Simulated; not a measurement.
# CHGaP (quartet): relaxing a cheap start

Where does this start of CHGaP (quartet) end when it is relaxed?

Method: UKS PBE0/def2-TZVP; program: unnamed code, Gaussian basis.

## (1) Where the work starts

4 atoms, charge 0, spin multiplicity 4.

Atoms are counted from 1 here; the program's logs count them from 0.

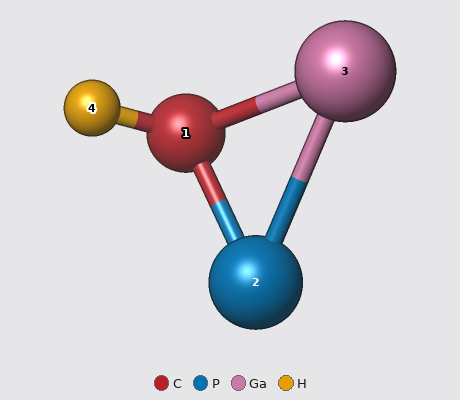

Start geometry, drawn with carbon red, phosphorus blue, gallium pink, hydrogen amber; atoms are numbered from 1 in the order of the file.

Geometry (Å):

```xyz
4

C     0.6539   -0.7778   -1.0426
P    -0.7123    0.3786   -1.4206
Ga    0.1802   -0.0263    0.8319
H     1.6357   -0.5456   -1.4651
```

The start was built by rule and, where that kept it together, relaxed with GFN2-xTB. Sticks and bond lists go by distance. No spin-orbit coupling is included. 

## (2) The run

in.yaml reads:

```yaml
crystal:
  periodic: [false, false, false]
  atoms:
    - {symbol: C, position_ang: [0.653895, -0.777840, -1.042616]}
    - {symbol: P, position_ang: [-0.712327, 0.378646, -1.420607]}
    - {symbol: Ga, position_ang: [0.180156, -0.026330, 0.831876]}
    - {symbol: H, position_ang: [1.635690, -0.545573, -1.465143]}
basis:
  gaussian: {orbitals: def2-TZVP}
magnetization: {spin_polarized: true, initial_magnetization: 3}
hamiltonian: {xc: pbe0}
relax: {f_tol: 0.004, max_steps: 80}
```

Command:

```console
$ dft run in.yaml --threads 1 --pin off --events-out ev --progress --plain --max-ram 2176MiB
```

The program printed:

```text
Functional definition: PBE0
  name "PBE0"
  cite "Adamo & Barone, J. Chem. Phys. 110, 6158 (1999) doi:10.1063/1.478522"
  cite "Perdew, Burke & Ernzerhof, Phys. Rev. Lett. 77, 3865 (1996) doi:10.1103/PhysRevLett.77.3865"
  parent pbe
  parameter a = 0.25
  parameter kappa = 0.804
  parameter beta = 0.06672455060314922
  exchange = (1 - a)*pbe_x(kappa = kappa, mu = beta*pi^2/3) + a*exact_x
  correlation = pbe_c(beta = beta)
919 factors; their error is unknown
mean field evaluation 1: about -62694.7277 eV, gradient 4.3e1 eV
mean field evaluation 2: about -62640.3656 eV, gradient 8.6e1 eV
mean field evaluation 4: about -62704.1398 eV, gradient 8.2e0 eV
mean field evaluation 8: about -62704.6750 eV, gradient 1.5e-1 eV
mean field evaluation 16: about -62704.8725 eV, gradient 2.4e-3 eV
mean field evaluation 32: about -62704.3205 eV, gradient 4.3e0 eV
mean field -62704.87249903 eV, -2304.3615614501 hartree, gradient 7.1e-6 eV, S^2 3.777511; 2 other end points of the search recorded, 0 dependent functions left out
the calculation of the forces begins
reference -62704.87252387 eV, -2304.3615623629 hartree; 28, 25 occupied and 94, 97 virtual orbitals, 919 factors
relax step   1: F+E_penalty+E_count = -62704.87249903 eV  Δ(F+E_penalty+E_count) = +0.000e0 eV  max|allowed force component| = 1.096e0 eV/Å  Δτ_max = 0.0000 Å  (66 SCF iters, accepted)
these checks for a lower state are left out or cut short: starts, cluster_reference, orbital_swaps, neighbouring_geometries, increment
919 factors; their error is unknown
mean field -62704.96124968 eV, -2304.3648229766 hartree, gradient 1.7e-5 eV, S^2 3.776200; 0 other end points of the search recorded, 0 dependent functions left out
the calculation of the forces begins
reference -62704.96127452 eV, -2304.3648238892 hartree; 28, 25 occupied and 94, 97 virtual orbitals, 919 factors
relax step   2: F+E_penalty+E_count = -62704.96124968 eV  Δ(F+E_penalty+E_count) = -8.875e-2 eV  max|allowed force component| = 6.492e-1 eV/Å  Δτ_max = 0.0749 Å  (45 SCF iters, accepted)
these checks for a lower state are left out or cut short: starts, cluster_reference, orbital_swaps, neighbouring_geometries, increment
919 factors; their error is unknown
mean field -62704.98895283 eV, -2304.3658410483 hartree, gradient 2.2e-5 eV, S^2 3.774635; 0 other end points of the search recorded, 0 dependent functions left out
the calculation of the forces begins
reference -62704.98897768 eV, -2304.3658419616 hartree; 28, 25 occupied and 94, 97 virtual orbitals, 919 factors
relax step   3: F+E_penalty+E_count = -62704.98895283 eV  Δ(F+E_penalty+E_count) = -2.770e-2 eV  max|allowed force component| = 2.602e-1 eV/Å  Δτ_max = 0.0354 Å  (44 SCF iters, accepted)
these checks for a lower state are left out or cut short: starts, cluster_reference, orbital_swaps, neighbouring_geometries, increment
919 factors; their error is unknown
mean field -62704.99543262 eV, -2304.3660791764 hartree, gradient 1.9e-5 eV, S^2 3.774291; 0 other end points of the search recorded, 0 dependent functions left out
the calculation of the forces begins
reference -62704.99545752 eV, -2304.3660800912 hartree; 28, 25 occupied and 94, 97 virtual orbitals, 919 factors
relax step   4: F+E_penalty+E_count = -62704.99543262 eV  Δ(F+E_penalty+E_count) = -6.480e-3 eV  max|allowed force component| = 3.566e-1 eV/Å  Δτ_max = 0.0429 Å  (44 SCF iters, accepted)
these checks for a lower state are left out or cut short: starts, cluster_reference, orbital_swaps, neighbouring_geometries, increment
919 factors; their error is unknown
mean field evaluation 64: about -62704.9992 eV, gradient 5.7e-5 eV
mean field -62704.99917163 eV, -2304.3662165823 hartree, gradient 2.3e-5 eV, S^2 3.774203; 0 other end points of the search recorded, 0 dependent functions left out
the calculation of the forces begins
reference -62704.99919656 eV, -2304.3662174985 hartree; 28, 25 occupied and 94, 97 virtual orbitals, 919 factors
relax step   5: F+E_penalty+E_count = -62704.99917163 eV  Δ(F+E_penalty+E_count) = -3.739e-3 eV  max|allowed force component| = 3.295e-2 eV/Å  Δτ_max = 0.0227 Å  (43 SCF iters, accepted)
these checks for a lower state are left out or cut short: starts, cluster_reference, orbital_swaps, neighbouring_geometries, increment
919 factors; their error is unknown
mean field -62704.99939051 eV, -2304.3662246261 hartree, gradient 1.3e-5 eV, S^2 3.774211; 0 other end points of the search recorded, 0 dependent functions left out
the calculation of the forces begins
reference -62704.99941542 eV, -2304.3662255414 hartree; 28, 25 occupied and 94, 97 virtual orbitals, 919 factors
relax step   6: F+E_penalty+E_count = -62704.99939051 eV  Δ(F+E_penalty+E_count) = -2.189e-4 eV  max|allowed force component| = 1.282e-2 eV/Å  Δτ_max = 0.0099 Å  (43 SCF iters, accepted)
these checks for a lower state are left out or cut short: starts, cluster_reference, orbital_swaps, neighbouring_geometries, increment
919 factors; their error is unknown
mean field -62704.99940181 eV, -2304.3662250415 hartree, gradient 2.0e-5 eV, S^2 3.774194; 0 other end points of the search recorded, 0 dependent functions left out
the calculation of the forces begins
reference -62704.99942672 eV, -2304.3662259568 hartree; 28, 25 occupied and 94, 97 virtual orbitals, 919 factors
relax step   7: F+E_penalty+E_count = -62704.99940181 eV  Δ(F+E_penalty+E_count) = -1.130e-5 eV  max|allowed force component| = 3.510e-3 eV/Å  Δτ_max = 0.0011 Å  (34 SCF iters, accepted)
919 factors; their error is unknown
mean field evaluation 96: about -62704.9994 eV, gradient 6.8e-3 eV
mean field -62704.99940181 eV, -2304.3662250415 hartree, gradient 2.2e-5 eV, S^2 3.774194; 3 other end points of the search recorded, 0 dependent functions left out
the calculation of the forces begins
reference -62704.99942672 eV, -2304.3662259568 hartree; 28, 25 occupied and 94, 97 virtual orbitals, 919 factors
Total energy: -62704.99942672 eV, -2304.3662259568 hartree
Atom 0 at     0.648941    -0.675951    -1.071979 Å, force     0.003510    -0.000859     0.000619 eV/Å
Atom 1 at    -0.765341     0.357366    -1.367868 Å, force    -0.001334     0.001118    -0.001099 eV/Å
Atom 2 at     0.189341    -0.033371     0.749672 Å, force     0.000399    -0.000388     0.000048 eV/Å
Atom 3 at     1.684473    -0.619140    -1.406315 Å, force    -0.002575     0.000129     0.000432 eV/Å
Dipole moment:     0.254918     0.089310     0.455817 e Å
```

Run time: 61 s. Hardware: 1 thread of Intel Xeon Platinum 8259CL at 2.50GHz, shared host; peak memory 0.33 GiB.

Energy and force along the way:

| step | energy from step 1 (eV) | largest force component (eV/Å) |
| --- | --- | --- |
| 1 | 0.0000 | 1.0959 |
| 2 | -0.0888 | 0.6492 |
| 3 | -0.1165 | 0.2602 |
| 4 | -0.1229 | 0.3566 |
| 5 | -0.1267 | 0.0330 |
| 6 | -0.1269 | 0.0128 |
| 7 | -0.1269 | 0.0035 |

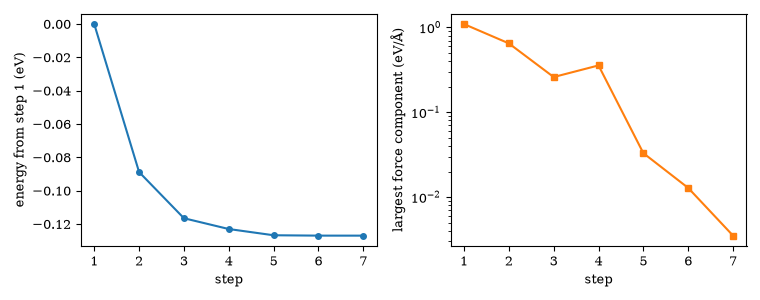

Energy and largest force along the relaxation.

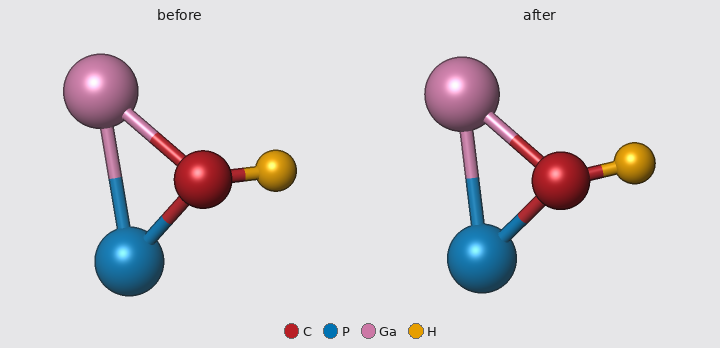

Before and after, at one scale.

Bond lengths before and after, largest changes first:

```
  bond  before (Å)  after (Å)  change (Å)
P2–Ga3       2.456      2.355      -0.101
C1–Ga3       2.074      1.986      -0.089
 C1–P2       1.829      1.776      -0.053
 C1–H4       1.094      1.090      -0.004
```

Mulliken charges at the end point, from the report:

```
atom  value (e)
  C1      -0.33
  P2      -0.08
 Ga3       0.25
  H4       0.16
```

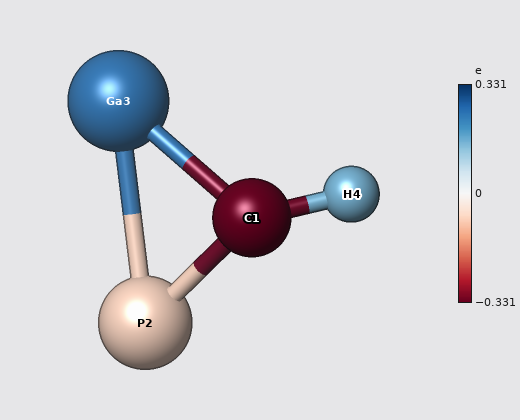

Mulliken charges at the end point, from the report, as colours on the atoms.

At the end: Bond lengths: C1–P2 1.776 Å, C1–Ga3 1.986 Å, C1–H4 1.090 Å, P2–Ga3 2.355 Å. Angles: P2–C1–Ga3 77.3°, P2–C1–H4 132.5°, Ga3–C1–H4 119.0°, C1–P2–Ga3 55.3°, C1–Ga3–P2 47.4°.

## (3) What came out

| quantity | value |
| --- | --- |
| steps | 7 |
| energy gained | 0.127 eV |
| shift from the start (rms) | 0.094 Å |
| total energy | -62704.9994 eV |
| dipole moment | 2.54 D |
| ⟨S²⟩ | 3.774 |

The bonds of the start are those of the end. P2–Ga3 went from 2.456 to 2.355 Å. No vibrations were run, so this is a stationary point, not a proven minimum, and this spin need not be the ground state's.
